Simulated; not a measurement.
Geometry relaxation of HF

- system: HF
- method: RKS PBE0-D4/def2-TZVP

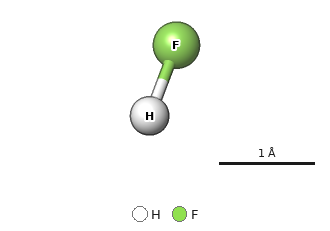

The input geometry (ball-and-stick view, seen at an oblique angle). Bond lengths as drawn: F–H 0.93 Å.

### Summary

| quantity | value |
| --- | --- |
| outcome | converged |
| total energy | −2731.8032 eV |
| mean-field energy | −2731.8017 eV |
| dispersion energy | −0.0015 eV |
| SCF solution under orbital rotations | stable |
| largest force (length of the vector) at the end | 0.005 eV/Å |
| dipole moment | 1.93 D |
| hardware | 4 CPU threads, shared host |
| wall time | 1 s (CPU time 0.89 s) |
| peak memory | 0.8 GiB |

### The input
```yaml
crystal:
  periodic: [false, false, false]
  atoms:
    - {symbol: H, position_ang: [2.186936, -0.367211, 1.853490]}
    - {symbol: F, position_ang: [1.652695, -0.892486, 2.407938]}
basis:
  gaussian: {orbitals: def2-TZVP}
hamiltonian: {xc: pbe0, dispersion: d4}
relax: {f_tol: 0.005, max_steps: 200}
```

Command:
```bash
dft run in.yaml --threads 4 --pin off --events-out ev --progress --plain --max-ram 66560MiB --backend cpu
```

### What the program printed
```
Functional definition: PBE0
  name "PBE0"
  cite "Adamo & Barone, J. Chem. Phys. 110, 6158 (1999) doi:10.1063/1.478522"
  cite "Perdew, Burke & Ernzerhof, Phys. Rev. Lett. 77, 3865 (1996) doi:10.1103/PhysRevLett.77.3865"
  parent pbe
  parameter a = 0.25
  parameter kappa = 0.804
  parameter beta = 0.06672455060314922
  exchange = (1 - a)*pbe_x(kappa = kappa, mu = beta*pi^2/3) + a*exact_x
  correlation = pbe_c(beta = beta)
200 factors; their error is unknown
mean field evaluation 1: about -2730.4170 eV, gradient 3.1e1 eV
mean field evaluation 2: about -2729.1166 eV, gradient 4.6e1 eV
mean field evaluation 4: about -2731.7847 eV, gradient 1.3e-1 eV
mean field evaluation 8: about -2731.7974 eV, gradient 1.2e-2 eV
mean field -2731.79744331 eV, -100.3917043629 hartree, gradient 6.8e-6 eV, S^2 0.000000; 0 other end points of the search recorded, 0 dependent functions left out
the calculation of the forces begins
reference -2731.79745193 eV, -100.3917046795 hartree; 5, 5 occupied and 32, 32 virtual orbitals, 200 factors
relax step   1: F+E_penalty+E_count = -2731.79896054 eV  Δ(F+E_penalty+E_count) = +0.000e0 eV  max|allowed force component| = 4.153e-1 eV/Å  Δτ_max = 0.0000 Å  (21 SCF iters, accepted)
these checks for a lower state are left out or cut short: starts, cluster_reference, orbital_swaps, neighbouring_geometries, increment
200 factors; their error is unknown
mean field evaluation 16: about -2731.7888 eV, gradient 1.0e-3 eV
mean field -2731.80151227 eV, -100.3918538942 hartree, gradient 2.5e-5 eV, S^2 0.000000; 0 other end points of the search recorded, 0 dependent functions left out
the calculation of the forces begins
reference -2731.80152074 eV, -100.3918542056 hartree; 5, 5 occupied and 32, 32 virtual orbitals, 200 factors
relax step   2: F+E_penalty+E_count = -2731.80302638 eV  Δ(F+E_penalty+E_count) = -4.066e-3 eV  max|allowed force component| = 8.907e-2 eV/Å  Δτ_max = 0.0048 Å  (25 SCF iters, accepted)
these checks for a lower state are left out or cut short: starts, cluster_reference, orbital_swaps, neighbouring_geometries, increment
200 factors; their error is unknown
mean field -2731.80169981 eV, -100.3918607862 hartree, gradient 2.5e-5 eV, S^2 0.000000; 0 other end points of the search recorded, 0 dependent functions left out
the calculation of the forces begins
reference -2731.80170824 eV, -100.3918610963 hartree; 5, 5 occupied and 32, 32 virtual orbitals, 200 factors
relax step   3: F+E_penalty+E_count = -2731.80321308 eV  Δ(F+E_penalty+E_count) = -1.867e-4 eV  max|allowed force component| = 2.825e-3 eV/Å  Δτ_max = 0.0013 Å  (25 SCF iters, accepted)
200 factors; their error is unknown
mean field evaluation 32: about -2731.7890 eV, gradient 2.0e-5 eV
```

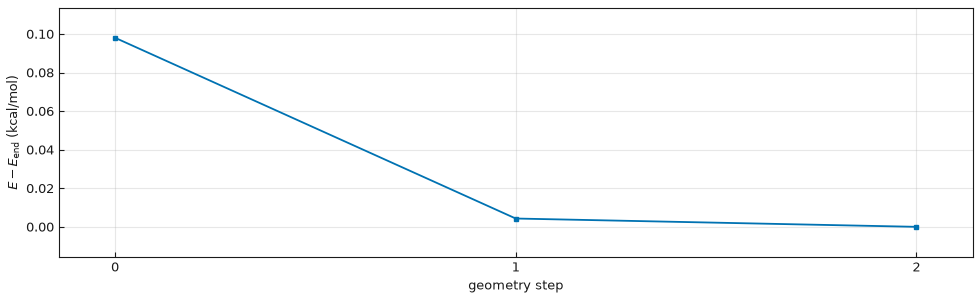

Progress of the relaxation, step by step (the first geometry is step 0 here and step 1 in the log). The largest moves after the best rigid fit, 0.006 Å, are those of H1 and F2. By element the largest moves are F 0.006 Å, H 0.006 Å. Among the contacts that change: H1–F2 0.932 → 0.920 Å. The energy falls by 0.10 kcal/mol in 2 geometry steps. The largest force component goes from 0.42 to 0.0028 eV/Å. (Atoms are counted from 1 in the order of the input.)

```
mean field -2731.80169981 eV, -100.3918607862 hartree, gradient 2.5e-5 eV, S^2 0.000000; 1 other end points of the search recorded, 0 dependent functions left out
the calculation of the forces begins
reference -2731.80170824 eV, -100.3918610963 hartree; 5, 5 occupied and 32, 32 virtual orbitals, 200 factors
Total energy: -2731.80322151 eV, -100.3919167078 hartree
Atom 0 at     2.183472    -0.370617     1.857085 Å, force     0.002722     0.002676    -0.002825 eV/Å
Atom 1 at     1.656159    -0.889080     2.404343 Å, force    -0.002722    -0.002676     0.002825 eV/Å
Dipole moment:     0.229730     0.225875    -0.238420 e Å
```

### Trajectory as extended XYZ (Å, eV, eV/Å), 3 frames, from step=1 to step=3
```
2
Properties=species:S:1:pos:R:3:forces:R:3 step=1 energy=-2731.79896
H     2.1869   -0.3672    1.8535   -0.4001  -0.3934   0.4153
F     1.6527   -0.8925    2.4079    0.4001   0.3934  -0.4153
2
Properties=species:S:1:pos:R:3:forces:R:3 step=2 energy=-2731.80303
H     2.1842   -0.3699    1.8563   -0.0858  -0.0844   0.0891
F     1.6554   -0.8898    2.4051    0.0858   0.0844  -0.0891
2
Properties=species:S:1:pos:R:3:forces:R:3 step=3 energy=-2731.80321
H     2.1835   -0.3706    1.8571    0.0027   0.0027  -0.0028
F     1.6562   -0.8891    2.4043   -0.0027  -0.0027   0.0028
```

Hardware used: 4 threads of AMD EPYC 7R13. The machine was shared with other jobs. The program was a development build.
